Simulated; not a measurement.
# AlN (P6_3mc): Ca_Al, q = 0, part 2 of 3

One charge state (0) of a substitutional impurity in AlN (P6_3mc), run in a cell of 72 host atoms with 1 Al taken out and 1 Ca put in.

Plane-wave PAW DFT, r2SCAN and HSE06; relaxation and single points of a defect supercell.

So far: The structure; Relaxing the atoms, r2SCAN.

## 2. Relaxing the atoms, r2SCAN (continued)

Level of this step: plane-wave PAW DFT, r2SCAN; relaxation of all atoms of a supercell; PAW set soft_1.

The steps of the relaxation:

```tsv
step	energy less that of the first step (eV)	largest force component (eV/Å)
1	0.0000	7.7762
2	-4.1540	2.7822
3	-5.2139	0.3628
4	-5.2008	0.7939
5	-5.2785	0.1653
6	-5.2819	0.3475
7	-5.3024	0.1647
8	-5.3141	0.1366
9	-5.2831	0.3061
10	-5.3195	0.0633
11	-5.3206	0.0290
12	-5.3208	0.0081
```

Relaxation steps 4, 9 were tried and not accepted.

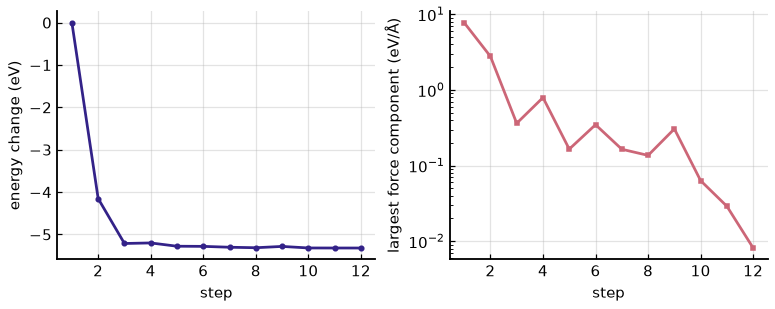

Energy and largest force along the relaxation.

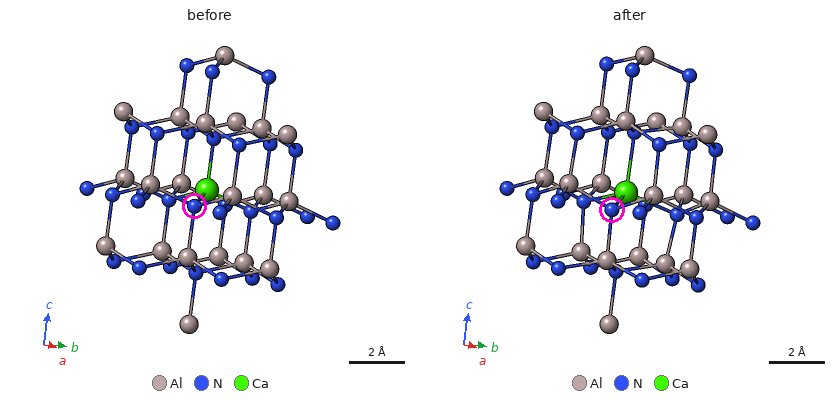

Before and after: the atoms that start within 5 Å of the centre. N35, which moves most, is ringed if it is among them.

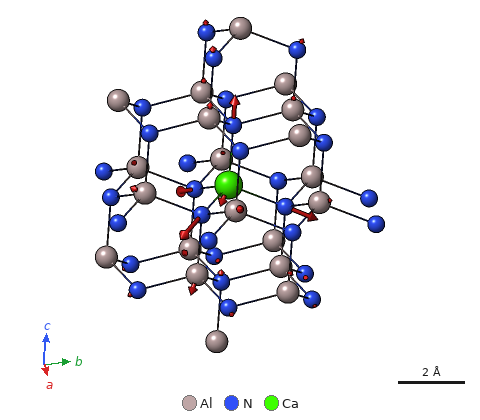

Displacements in the relaxation from the typed sites near the centre, exaggerated, the mean shift taken out; the longest in the cell stands for 0.39 Å.

The atoms that moved most (Å, from the sites as typed, ahead of the random displacement, the mean shift of all atoms taken out):

```tsv
atom	dx	dy	dz	length
N35	0.323	-0.186	-0.130	0.395
N11	-0.234	-0.117	-0.094	0.279
N43	-0.015	0.258	-0.093	0.274
N40	0.005	-0.003	0.233	0.233
Al33	0.056	-0.032	-0.107	0.125
Ca34	0.064	-0.040	-0.098	0.124
Al58	0.074	0.020	0.030	0.082
Al26	0.020	-0.074	0.030	0.082
```

The largest force component ends at 0.0081 eV/Å, within the tolerance of 0.02 eV/Å. The energy fell by 5.32 eV, counted from the randomly displaced start.

Neighbours of Ca34 at the end:

```tsv
atom	distance (Å)
N43	2.173
N11	2.173
N35	2.181
N40	2.232
N36	2.919
Al33	3.069
Al9	3.073
Al41	3.074
Al26	3.117
Al58	3.119
```

## 3. Geometry, HSE06

A change of functional changes the forces, most of all where a carrier localises, so the structure is relaxed again under HSE06.

File q0_M1.hrelax/input.yaml:

```yaml
crystal:
  checkpoint: "../q0_M1.relax.run"
  host: checkpoint
basis:
  ecutwfc: 420
  xc_grid: 2
hamiltonian:
  xc: hse06
  pseudopotentials: { kind: paw, paw: { folder: soft_1 } }
kpoints:
  mp_grid: { grid: [1, 1, 1], shift: [0.25, 0.25, 0.25] }
magnetization:
  spin_polarized: true
  initial_magnetization: 1
  spin_locking: { lock_magnetization: hard }
scf:
  occupations: { method: fixed }
  max_iter: 100
output:
  forces: true
  charged_corrections:
    epsilon: [4.49, 4.49, 4.72]
    static_epsilon: [8.15, 8.15, 9.65]
    defect_position: [0.444444, 0.555556, 0.499602]
relax:
  f_tol: 0.03
  max_steps: 40
  escape_saddle: false
checkpoint:
  write: "../q0_M1.hrelax.run"
  compress: false
  write_wavefunctions: true
  write_every: 100000
```

Launch:

```console
$ dft run input.yaml --threads 8 --pin off --max-ram 18841MiB --backend cpu --events-out ev --progress --plain --runs-dir out
```

Numbers of over 12 decimals in the logs are rounded to 6 here.

Log:

```text
[...]
Warning: kpoints.mp_grid.shift: disabling space-group detection — at a shift other than 0 and half a step a hybrid functional's run that is held to the crystal's symmetry can end above its lowest state, and by default nothing tells of it, so the full k-mesh [...]
crystal.checkpoint: the structure is that of <dir>, a `relax` run, at its step 12: its result, under r2scan at a charge of 0 e; 72 atoms read, 1 with a starting moment; this deck's functional is hse06; [...]
exact exchange: scf.exx.singularity resolves to wigner_seitz, which cuts the screened interaction at the faces of the exchange supercell's Wigner-Seitz cell, so that each pair interacts once, at the shortest of its separations (the periodic images that this [...]
[...]
davidson cushion auto → on  (no smearing: the cushion is to keep the highest requested band from converging to the state above it; pin scf.eigensolver.cushion to override)
Crystal: 72 atoms, lattice volume = 748.907 Å³
Basis set: ecut = 420 eV, 14685 PW (Γ), exchange–correlation on 128×128×144 points (8 copies of the dense FFT grid, shifted against one another)
Bands: 220, of which v1, the nominal top of the filled ones, is band 148 counted from 1 (147 counted from 0)
Symmetry: 1 space group operations
k-points: 1
[...]
Starting moments: Σ|m| = 1 μB on 1 of 72 sites
[...]
SCF iter  18: F=-34548.604482 eV  HF=-34548.604482 eV  |F-HF|=1.18e-8  |Δ(HF+E_count)|=   1.20e-8  Δρ=1.14e-6 (↑8.54e-7 ↓1.14e-6)  dr2=1.70e-8  dr2_m=4.25e-9  M=1.000 μB ∫|m|=1.091 μB  ethr=3.92e-11  ⟨swp⟩=3.0  Hψ=1083  notcnv=0
SCF 1 converged in 18 iterations: F = -34548.604482 eV  dr2 = 1.70e-8
[...]
Starting moments: Σ|m| = 1 μB on 1 of 72 sites; this step starts from the density that it was given
[...]
Exchange kernel: α = 0.2500, screened, ω = 0.2079 Å⁻¹, Wigner–Seitz truncation, v(0) = 858.6100 eV·Å³, q-mesh 1×1×1, nearest image of the exchange supercell L = 9.32 Å, pair-density grid 45×45×48, without the augmentation charges, whose exchange is taken in [...]
Frozen-core exchange: fock
[...]
SCF iter   7: F=-34565.634755 eV  HF=-34565.634789 eV  |F-HF|=3.37e-5  |Δ(HF+E_count)|=   5.97e-5  Δρ=9.12e-5 (↑9.12e-5 ↓6.32e-5)  dr2=6.43e-5  dr2_m=3.09e-5  M=1.000 μB ∫|m|=1.158 μB  ethr=2.84e-7  ⟨swp⟩=4.0  Hψ=1313  notcnv=0
SCF 2 stopped early in 7 iterations: F = -34565.634755 eV  dr2 = 6.43e-5
  Residual-converged pass: ⟨swp⟩=3.0  Hψ=1118  notcnv=0  max |occ|·‖R‖ = 6.7e-6 eV (tolerance 6.7e-6 eV)  dr2=6.52e-5  dr2_m=3.08e-5  dr2_onsite=6.85e-6  max |Δocc| = 0.0e0
hybrid outer 1: dexx = +2.229e-1 eV, tail = 2.63e-4 eV
SCF iter   1: F=—  HF=-34565.633524 eV  |F-HF|=—  |Δ(HF+E_count)|=         —  Δρ=3.54e-5 (↑3.54e-5 ↓1.78e-5)  dr2=1.42e-5  dr2_m=2.65e-6  M=1.000 μB ∫|m|=1.158 μB  β_m=0.30  ethr=4.45e-7  ⟨swp⟩=3.5  Hψ=985  notcnv=0
[...]
SCF iter   7: F=-34565.633535 eV  HF=-34565.633535 eV  |F-HF|=2.22e-8  |Δ(HF+E_count)|=   4.16e-8  Δρ=1.47e-6 (↑7.63e-7 ↓1.47e-6)  dr2=2.89e-8  dr2_m=5.43e-9  M=1.000 μB ∫|m|=1.158 μB  ethr=5.69e-11  ⟨swp⟩=5.0  Hψ=1137  notcnv=0  defer=4
SCF 3 converged in 7 iterations: F = -34565.633535 eV  dr2 = 2.89e-8
[...]
hybrid outer 2: dexx = +2.675e-5 eV, tail = 8.10e-8 eV, Δε = 3.00e-3 eV (about 8.62e-5 eV left of the loop's levels), ΔF = 1.16e-2 eV/Å (tail 1.08e-3)
this state was not tested for a lower state beside it, because the functional holds exact exchange (a hybrid, or Hartree-Fock), whose exchange loop this test does not read (fock_operator); [...]
relax step   1: F+E_penalty+E_count = -34565.63353574 eV  Δ(F+E_penalty+E_count) = +0.000e0 eV  max|allowed force component| = 4.313e-1 eV/Å  Δτ_max = 0.0000 Å  (32 SCF iters, accepted)
[...]
relax step   2: F+E_penalty+E_count = -34565.65304677 eV  Δ(F+E_penalty+E_count) = -1.951e-2 eV  max|allowed force component| = 2.938e-1 eV/Å  Δτ_max = 0.0147 Å  (8 SCF iters, dr2 threshold 1.16e-5 eV, accepted)
relax step   3: F+E_penalty+E_count = -34565.66435730 eV  Δ(F+E_penalty+E_count) = -1.131e-2 eV  max|allowed force component| = 9.468e-2 eV/Å  Δτ_max = 0.0321 Å  (10 SCF iters, dr2 threshold 5.39e-6 eV, accepted)
relax step   4: F+E_penalty+E_count = -34565.66643866 eV  Δ(F+E_penalty+E_count) = -2.081e-3 eV  max|allowed force component| = 1.888e-2 eV/Å  Δτ_max = 0.0055 Å  (10 SCF iters, dr2 threshold 9.31e-7 eV, accepted)
[...]
relax step   5: F+E_penalty+E_count = -34565.66643867 eV  Δ(F+E_penalty+E_count) = -8.586e-9 eV  max|allowed force component| = 1.887e-2 eV/Å  Δτ_max = 0.0000 Å  (4 SCF iters, accepted)
hybrid SCF converged: 2 outer / 4 inner (+0 warm-up), last move |dexx| = 2.03e-10 eV, tail = 2.75e-8 eV
Magnetization: 1.0000 μB (148.0000 up, 147.0000 down)
Absolute magnetization: 1.1493 μB (∫|ρ↑−ρ↓|, with the PAW one-centre terms)
[...]
Per-site moments (μB) at R_I (Å): [(-3.4948422467159025e-5, 0.773157), (-0.000102332, 0.754052), (0.0041846, 0.771777), [... 69 left out ...]
Free energy (F): -34565.666439 eV
[...]
Internal energy: -34565.666439 eV  (E = F + TS)
E sigma→0 (E₀):  -34565.666439 eV
Fermi energy:    6.676340 (↑ 6.577203, ↓ 6.676340) eV
[...]
--- Forces (eV/Å), atoms counted from 1 ---
  atom   1  Al     0.00094402     0.00750422     0.00201371
  atom   2  Al     0.00437700     0.01078481    -0.00198232
  [... 6 atoms left out ...]
  atom   9  Al     0.01887355     0.00419346     0.01242216
  [... 1 atom left out ...]
  atom  11  N     -0.00240826    -0.00391488     0.00144722
  [... 1 atom left out ...]
  atom  13  Al    -0.00703372    -0.00323282    -0.00097731
  [... 20 atoms left out ...]
  atom  34  Ca    -0.00408556     0.00036105    -0.00614040
  atom  35  N     -0.00328691     0.00107266    -0.00127129
  atom  36  N      0.01262743    -0.00652294    -0.00785560
  atom  37  Al    -0.00373784     0.00176740    -0.00700243
  [... 2 atoms left out ...]
  atom  40  N      0.00512717    -0.00312333     0.01023025
  [... 2 atoms left out ...]
  atom  43  N      0.00094449     0.00420731     0.00068791
  [... 1 atom left out ...]
  atom  45  Al    -0.00126941     0.00718731     0.00176303
  [... 27 atoms left out ...]
  max |Σ_I F_I| component: 3.56e-5 eV/Å
--- Band table (eV) ---
[...]
guard bands above this table: 20 of the run's 220 bands. The solve was not asked for them (output.publish_guard_bands: true or output.eigenvalues: true publishes all)
--- Relaxed structure (5 steps of the walk, 5 accepted, 0 SCFs on fresh bases) ---
  F+E_penalty+E_count = -34565.66643867 eV   max|allowed force component| = 1.887e-2 eV/Å
  atoms:
    - { symbol: Al, position: [0.221563, 0.111711, 0.249376], spin: 0.0 }
    - { symbol: Al, position: [0.105979, 0.222229, 0.500103], spin: 0.0 }
    [... 6 atoms left out ...]
    - { symbol: Al, position: [0.215862, 0.442182, 0.247222], spin: 0.0 }
    [... 1 atom left out ...]
    - { symbol: N, position: [0.192821, 0.431414, 0.431706], spin: 0.0 }
    [... 1 atom left out ...]
    - { symbol: Al, position: [0.222011, 0.445473, 0.755090], spin: 0.0 }
    [... 20 atoms left out ...]
    - { symbol: Ca, position: [0.450774, 0.549704, 0.491735], spin: 0.0 }
    - { symbol: N, position: [0.580238, 0.420329, 0.426111], spin: 1.0 }
    - { symbol: N, position: [0.445294, 0.555259, 0.196342], spin: 0.0 }
    - { symbol: Al, position: [0.555571, 0.445029, 0.758379], spin: 0.0 }
    [... 2 atoms left out ...]
    - { symbol: N, position: [0.445056, 0.555546, 0.715027], spin: 0.0 }
    [... 2 atoms left out ...]
    - { symbol: N, position: [0.569132, 0.807666, 0.431739], spin: 0.0 }
    [... 1 atom left out ...]
    - { symbol: Al, position: [0.555125, 0.778583, 0.755062], spin: 0.0 }
    [... 27 atoms left out ...]
```

Elapsed: 13 min, on 8 threads of Arm Neoverse V1, shared host; peak memory 3.5 GiB.

The steps of the relaxation:

```tsv
step	energy less that of the first step (eV)	largest force component (eV/Å)
1	0.0000	0.4313
2	-0.0195	0.2938
3	-0.0308	0.0947
4	-0.0329	0.0189
5	-0.0329	0.0189
```

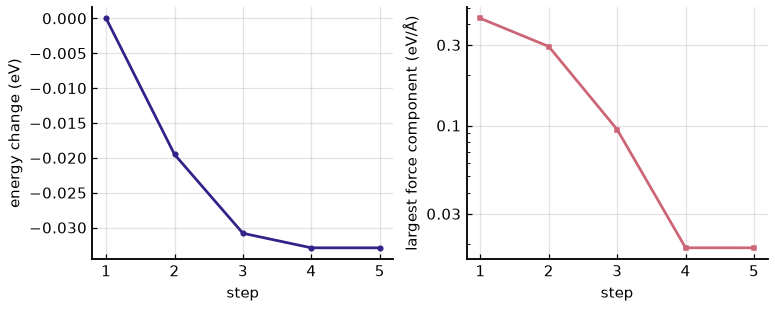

Energy and largest force along the relaxation.

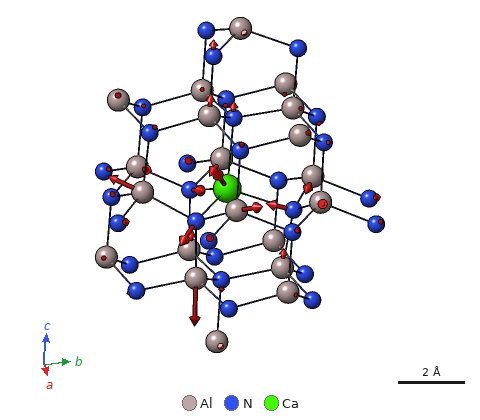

Displacements in the relaxation near the centre, exaggerated; the longest in the cell stands for 0.04 Å.

The atoms that moved most (Å):

```tsv
atom	dx	dy	dz	length
Al33	-0.004	0.002	-0.038	0.038
Ca34	0.023	-0.011	0.017	0.031
N35	0.020	-0.012	-0.014	0.028
Al26	-0.005	-0.025	0.009	0.027
Al58	0.019	0.016	0.009	0.026
N11	0.022	0.009	0.006	0.024
N43	0.003	-0.020	0.005	0.021
Al10	0.009	-0.007	-0.009	0.014
```

The largest force component ends at 0.0189 eV/Å, within the tolerance of 0.03 eV/Å. The energy fell by 0.03 eV.

Neighbours of Ca34 at the end:

```tsv
atom	distance (Å)
N43	2.168
N11	2.168
N35	2.189
N40	2.225
N36	2.942
Al9	3.087
Al41	3.087
Al33	3.098
Al26	3.115
Al58	3.115
Al2	3.137
Al66	3.137
Al37	3.147
```

## 4. Single point on the relaxed structure

This run also reports how far each state near the gap is spread, and the spin density at the nuclei.

File q0_M1.hyb/input.yaml:

```yaml
crystal:
  checkpoint: "../q0_M1.hrelax.run"
  host: checkpoint
basis:
  ecutwfc: 420
  xc_grid: 2
hamiltonian:
  xc: hse06
  pseudopotentials: { kind: paw, paw: { folder: soft_1 } }
kpoints:
  mp_grid: { grid: [1, 1, 1], shift: [0.25, 0.25, 0.25] }
magnetization:
  spin_polarized: true
  initial_magnetization: 1
  spin_locking: { lock_magnetization: hard }
scf:
  occupations: { method: fermi_dirac, width: 0.01 }
  max_iter: 100
output:
  forces: true
  charged_corrections:
    epsilon: [4.49, 4.49, 4.72]
    static_epsilon: [8.15, 8.15, 9.65]
    defect_position: [0.444444, 0.555556, 0.499602]
  eigenvalues: true
  eigenstates: { localisation: true }
  populations: true
  efg: {}
  write_density: true
  write_potential: true
  volumetric_format: npy
checkpoint:
  read: "../q0_M1.hrelax.run"
  write: "../q0_M1.hyb.run"
  compress: false
  write_wavefunctions: false
  write_every: 100000
```

Log:

```text
[...]
Warning: checkpoint.read: spin seed differs: saved <digest>, current <digest>; [...]
Warning: checkpoint.read: where the exact-exchange loop starts from the saved orbitals it accepts no state on its first cycle, because this run fills its levels by another recipe than the state's run did (scf.occupations, or the total moment that [...]
[...]
Crystal: 72 atoms, lattice volume = 748.907 Å³
Basis set: ecut = 420 eV, 14685 PW (Γ), exchange–correlation on 128×128×144 points (8 copies of the dense FFT grid, shifted against one another)
Bands: 220, of which v1, the nominal top of the filled ones, is band 148 counted from 1 (147 counted from 0)
Symmetry: 1 space group operations
k-points: 1
[...]
atom  43  N  V_zz =    -2.074936   η = 0.0230   by run symmetry: not_imposed
[...]
atom  45  Al V_zz =    -1.143106   η = 0.1642   by run symmetry: not_imposed
[...]
--- Band table (eV) ---
[...]
--- Löwdin populations: 72 sites ---
  site symbol       q [e]    m [muB]
     0     Al      1.8814    -0.0004
     1     Al      1.9109    -0.0016
  [... 6 atoms left out ...]
     8     Al      1.9192    -0.0014
  [... 1 atom left out ...]
    10      N      6.1738     0.0423
  [... 1 atom left out ...]
    12     Al      1.9141    -0.0003
  [... 20 atoms left out ...]
    33     Ca      8.1640     0.0110
    34      N      5.8387     0.7630
    35      N      6.0386     0.0131
  [... 3 atoms left out ...]
    39      N      6.1635     0.0037
    40     Al      1.9192    -0.0013
  [... 1 atom left out ...]
    42      N      6.1742     0.0413
  [... 1 atom left out ...]
    44     Al      1.9141    -0.0003
  [... 27 atoms left out ...]
  spilling = 0.008900 (of n_electrons = 295.000000)
[key lines of the parts left out:]
Magnetization: 1.0000 μB (148.0000 up, 147.0000 down)
Free energy (F): -34565.666439 eV
Fermi energy:    7.382476 (↑ 9.734585, ↓ 7.382475) eV
```

It took 3.1 min on 8 threads; peak memory 3.1 GiB.

(Part 2 of 3 ends here.)

[Logs are printed without paths, hosts, clocks, repeated set-up lines and the standing remarks that a program may print on its own settings, such as how far it seeks lower states.]

[Hosts, paths, dates, database ids (printed as entryN), source tags and the programs' standing remarks are cut or masked in the printed files.]

[A defect's name tells the site on which it was built; relaxed atoms can leave that site.]

[For some hosts the program warned that the k-mesh of the response run may be too coarse for force constants and the static dielectric constant; such warnings are not shown here.]
